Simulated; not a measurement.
## Run report: TiAl$_{2}$, single-point calculation

TiAl$_{2}$ (Cmmm, 6 atoms in the cell), computed with DFT r2SCAN, scalar-relativistic, plane waves, PAW, no spin polarisation.

The structure derives from an entry of the Crystallography Open Database. It belongs to a series of runs on one base structure; here: the database's cell and atoms. Figures and captions count atoms from 1; the log counts them from 0 in places.

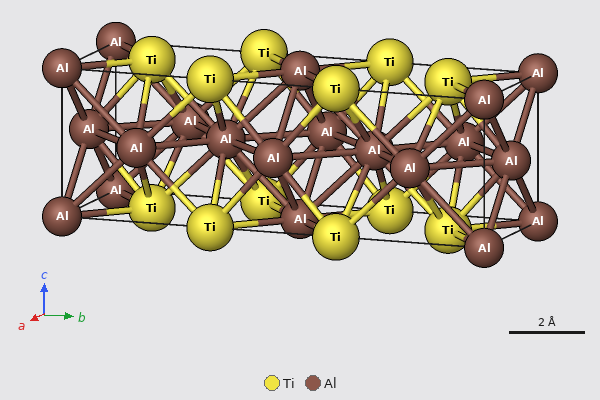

*The input geometry (ball-and-stick view of the cell 2 times as large as that of the calculation, set on its symmetry axes, seen slightly off an axis).*

## Input
```yaml
crystal:
  lattice:
    - [1.97955, -6.0472, 0.0]
    - [1.97955, 6.0472, 0.0]
    - [0.0, 0.0, 4.0315]
  atoms:
    - { symbol: Ti, position: [0.649, 0.351, 0.0] }
    - { symbol: Ti, position: [0.351, 0.649, 0.0] }
    - { symbol: Al, position: [0.0, 0.0, 0.0] }
    - { symbol: Al, position: [0.824, 0.176, 0.5] }
    - { symbol: Al, position: [0.176, 0.824, 0.5] }
    - { symbol: Al, position: [0.5, 0.5, 0.5] }
basis:
  ecutwfc: 500
kpoints:
  mp_grid: { grid: [10, 10, 10] }
hamiltonian:
  xc: r2scan
scf:
  occupations: { method: gaussian, width: 0.1 }
output:
  forces: true
  stress: true
  eigenvalues: true
  populations: true
```

Machine: 1 thread of Intel Xeon @ 2.50GHz (Skylake/Cascade Lake), 192 GiB of memory available, shared host.

Run as:
```bash
dft run input.yaml --threads 1 --pin off --max-ram 2560MiB --backend cpu --events-out ev --progress --plain --runs-dir out
```

## The program's output
```
Engine: dft, x86_64-unknown-linux-gnu
Pseudopotentials: kind: paw
Pseudopotential: Ti, paw, valence charge 12, recommended cutoff 500 eV (meta_gga), Ti.paw
Pseudopotential: Al, paw, valence charge 3, recommended cutoff 500 eV (meta_gga), Al.paw
Functional definition: r2SCAN
  parameter k0 = 0.174
  parameter k1 = 0.065
  parameter a1 = 4.9479
  exchange = r2scan_x(k0 = k0, k1 = k1, a1 = a1)
  correlation = r2scan_c
Crystal: 6 atoms, lattice volume = 96.520 Å³
Basis set: ecut = 500 eV, 2467 PW (Γ), exchange–correlation on 192×192×120 points (64 copies of the dense FFT grid, shifted against one another)
Bands: 24, of which v1, the nominal top of the filled ones, is band 18 counted from 1 (17 counted from 0)
Symmetry: 8 space group operations
Space group: Cmmm (ITA 65), of the structure as read, at distance tolerance 4.6e-5 Å
k-points: 186 of 1000
Non-local potential: Ti, projectors of the file, l = 0: 3, l = 1: 2, l = 2: 3, l = 3: 1
Non-local potential: Al, projectors of the file, l = 0: 2, l = 1: 2, l = 2: 1
PAW form: soft (Blöchl's): semilocal exchange-correlation on the pseudo side does not see the compensation charge
PAW frozen core: Ti, regenerated for the run's functional (the file was generated under x = pbe(κ = 0.804, μ = 0.2195149727645171), c = pbe(β = 0.06672455060314922))
PAW frozen core: Al, regenerated for the run's functional (the file was generated under x = pbe(κ = 0.804, μ = 0.2195149727645171), c = pbe(β = 0.06672455060314922))
PAW one-centre angular grid: Ti, 590 points (default); XC on 160 Gauss nodes
PAW one-centre angular grid: Al, 302 points (default); XC on 160 Gauss nodes
Initial density: superposition of atomic densities (neutral atoms: chi_scale 0, normalization atom), corrected by the library's trained network
Initial wavefunctions: pseudopotential atomic-orbital guess
Functional: x = r2scan, c = r2scan; τ floored in thin density (d = 2e-4 eV/Å³)
SCF iter   1: F=—  HF=-7173.041217 eV  |F-HF|=—  |Δ(HF+E_count)|=         —  Δρ=1.17e-2  dr2=1.48e-1  dr2_τ=4.40e-2  ethr=1.77e-3  ⟨swp⟩=6.2  Hψ=22862  notcnv=0
preconditioner: auto → Kerker (q_TF=auto, 2.315 Å⁻¹)  [metal: Δε(μ)=0.010 eV  Ē_g=5.146 eV  σ=0.100 eV  W_gap=0.05  n_scr=26 (ndim 8)  ℏωp=16.9 eV  f_vac=0.000  D(μ)=2.04/eV (n_scr^D=12)]
SCF iter   2: F=—  HF=-7173.111305 eV  |F-HF|=—  |Δ(HF+E_count)|=   7.01e-2  Δρ=3.83e-3  dr2=1.80e-2  dr2_τ=3.27e-3  ethr=4.11e-4  ⟨swp⟩=2.2  Hψ=9862  notcnv=0  defer=215
SCF iter   3: F=—  HF=-7173.110942 eV  |F-HF|=—  |Δ(HF+E_count)|=   3.63e-4  Δρ=2.19e-3  dr2=4.93e-3  dr2_τ=1.25e-4  ethr=5.01e-5  ⟨swp⟩=2.1  Hψ=5972  notcnv=0  defer=215
SCF iter   4: F=—  HF=-7173.111022 eV  |F-HF|=—  |Δ(HF+E_count)|=   7.95e-5  Δρ=2.67e-4  dr2=7.30e-5  dr2_τ=3.32e-6  ethr=1.37e-5  ⟨swp⟩=2.0  Hψ=6012  notcnv=0  defer=215
SCF iter   5: F=—  HF=-7173.111017 eV  |F-HF|=—  |Δ(HF+E_count)|=   4.13e-6  Δρ=6.54e-5  dr2=5.32e-6  dr2_τ=3.02e-7  ethr=2.03e-7  ⟨swp⟩=2.4  Hψ=6929  notcnv=0  defer=215
SCF iter   6: F=—  HF=-7173.111018 eV  |F-HF|=—  |Δ(HF+E_count)|=   9.43e-7  Δρ=1.65e-5  dr2=2.68e-7  dr2_τ=9.70e-9  ethr=1.48e-8  ⟨swp⟩=2.0  Hψ=6104  notcnv=0  defer=215
SCF iter   7: F=-7173.111019 eV  HF=-7173.111019 eV  |F-HF|=7.75e-8  |Δ(HF+E_count)|=   4.76e-7  Δρ=6.88e-6  dr2=6.03e-8  dr2_τ=9.17e-10  ethr=2.78e-10  ⟨swp⟩=8.9  Hψ=18996  notcnv=0
SCF 1 converged in 7 iterations: F = -7173.111019 eV  dr2 = 6.03e-8
  greatest PAW one-centre occupation: 1.001 electrons in one spin orbital (limit 2), on the Ti atom at site 1 (counted from 0), in its partial waves of l = 1
SCF converged after 7 iterations
Free energy (F): -7173.111019 eV
Harris-Foulkes:  -7173.111019 eV  (|F-HF|=7.75e-8)
Internal energy: -7173.100219 eV  (E = F + TS)
E sigma→0 (E₀):  -7173.105619 eV
Entropy (-TS):   -0.010800 eV (-1.800 meV/atom)
Fermi energy:    10.108395 eV
--- Per-component energies (eV) ---
  E_band       = -356.293377
  E_kinetic    = 640.507526
  E_local      = -2316.169453  (includes V_loc(G=0)·N_el)
  E_nonlocal   = 55.686451
  E_hartree    = 1004.397078
  E_xc         = -334.377919
  E_vxc        = -392.078345  (∫ρ·V_xc dr)
  E_paw        = -4007.650776  (= ΣΔE_a)
  E_vpaw       = -376.014986  (= ΣTr[D̂ρ^β])
  E_aug_tail   = 0.000173  (compensation charges beyond the density's cutoff)
  E_vtau       = 22.987004  (kinetic-family band-sum trace: ∫τ·v_τ [+ j·A + Jᵃ·Aᵃ] dr)
  E_ewald      = -2214.745952
  E_core_change = -0.747346  (= ΣΔE_core)
  E_smearing   = -0.010800  (= −TS)
  E_closure    = -0.000000  (closes the sum)
  Σ components = -7173.111019   (vs F -7173.111019, Δ=0.00e0)
--- Forces (eV/Å), atoms counted from 1 ---
  atom   1  Ti    -0.00000000    -0.96800762     0.00000000
  atom   2  Ti     0.00000000     0.96800762     0.00000000
  atom   3  Al    -0.00000000     0.00000000     0.00000000
  atom   4  Al     0.00000000    -0.23519105     0.00000000
  atom   5  Al    -0.00000000     0.23519105     0.00000000
  atom   6  Al    -0.00000000    -0.00000000     0.00000000
  max |Σ_I F_I| component: 1.11e-16 eV/Å
--- Stress (GPa, compression-positive) ---
       -2.017016      -0.000000       0.000000
       -0.000000      -0.196430      -0.000000
        0.000000      -0.000000      -3.248670
  P = ⅓ Tr σ = -1.8207 GPa (-18.207 kbar)
--- Band table (eV; the first three rows and the last of 186) ---
  k-point 0: bands = ["-49.0150", "-48.9968", "-24.3061", "-24.2835", "-24.2561", "-24.2457", "-24.1891", "-24.1266", "-0.3762", "3.8129", "3.9578", "7.7920", "8.0693", "8.2889", "8.4090", "9.2975", "9.4798", "9.4815", "10.6396", "10.8848", "11.0554", "11.0653", "11.7578", "13.0789"]
  k-point 1: bands = ["-49.0149", "-48.9967", "-24.3079", "-24.2849", "-24.2559", "-24.2456", "-24.1890", "-24.1265", "-0.2771", "3.8566", "4.0525", "6.8525", "8.3371", "8.3938", "8.4432", "9.2957", "9.3823", "9.7943", "10.3775", "10.7620", "10.9246", "11.5483", "11.8001", "13.1905"]
  k-point 2: bands = ["-49.0147", "-48.9966", "-24.3125", "-24.2886", "-24.2552", "-24.2453", "-24.1888", "-24.1263", "0.0164", "3.9659", "4.3313", "5.6550", "8.2495", "8.2757", "8.4777", "9.1224", "9.4620", "10.2386", "10.3518", "10.5690", "10.5958", "11.8890", "12.3376", "12.8165"]
  k-point 185: bands = ["-49.0127", "-48.9978", "-24.3210", "-24.3021", "-24.2469", "-24.2259", "-24.1856", "-24.1539", "2.2384", "2.7122", "3.0982", "4.9902", "8.0567", "8.0632", "8.1328", "9.1200", "10.1676", "10.5769", "10.9644", "11.4588", "11.6262", "11.7883", "12.0877", "12.6494"]
--- Löwdin populations: 6 sites ---
  site symbol       q [e]
     0     Ti     11.4545
     1     Ti     11.4545
     2     Al      3.1654
     3     Al      3.2522
     4     Al      3.2522
     5     Al      3.1747
  spilling = 0.006848 (of n_electrons = 36.000000)
```

## File populations.tsv
```
# site	symbol	l	j	q
# orbitals = lowdin
# n_electrons = 36.000000
# spilling = 0.006848
0	Ti	0_3S	-	1.857278
0	Ti	0_4S	-	0.495217
0	Ti	1_3P	-	5.984767
0	Ti	2_3D	-	3.117206
1	Ti	0_3S	-	1.857278
1	Ti	0_4S	-	0.495217
1	Ti	1_3P	-	5.984767
1	Ti	2_3D	-	3.117206
2	Al	0_3S	-	0.876053
2	Al	1_3P	-	2.289322
3	Al	0_3S	-	0.863004
3	Al	1_3P	-	2.389226
4	Al	0_3S	-	0.863004
4	Al	1_3P	-	2.389226
5	Al	0_3S	-	0.868382
5	Al	1_3P	-	2.306303
```

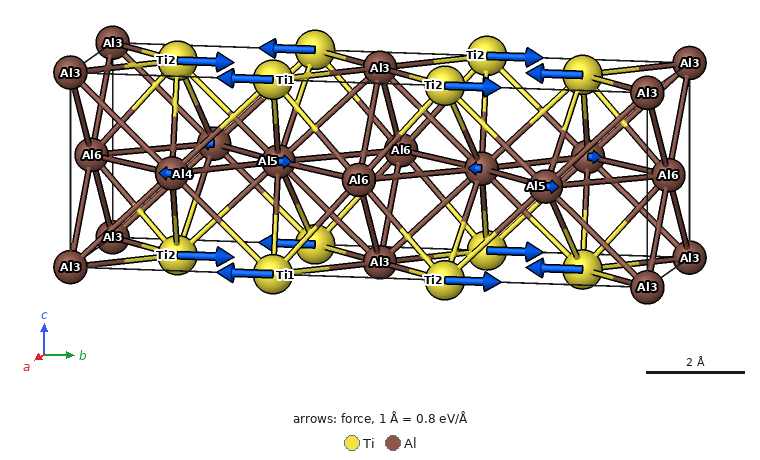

*Forces on the atoms as blue arrows (ball-and-stick view of the cell 2 times as large as that of the calculation, set on its symmetry axes, seen slightly off an axis; atoms are numbered from 1 in the order of the input).*

The largest act on Ti1, Ti2 (0.97 eV/Å). The geometry is not a stationary point of this energy.

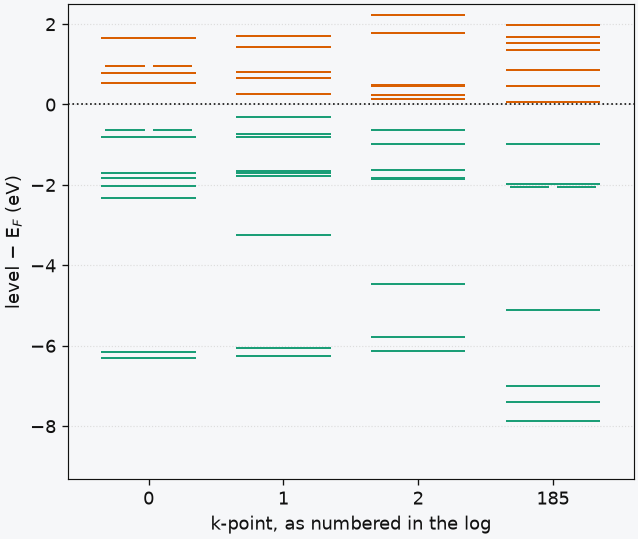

*Kohn–Sham levels near the Fermi level (dotted) at the few k-points that the log prints; levels within 0.02 eV of each other stand side by side.*

The system is metallic on the full mesh.

## Key numbers

- outcome: converged
- space group (tolerance 0.01 Å): Cmmm (65)
- electrons treated: 36
- free energy: −7173.1110 eV
- Fermi energy: 10.108 eV
- gap on the k-point mesh: none (metallic)
- pressure: −1.82 GPa
- largest force (length of the vector): 0.968 eV/Å
- wall time: 72 s
- peak memory: 0.98 GiB
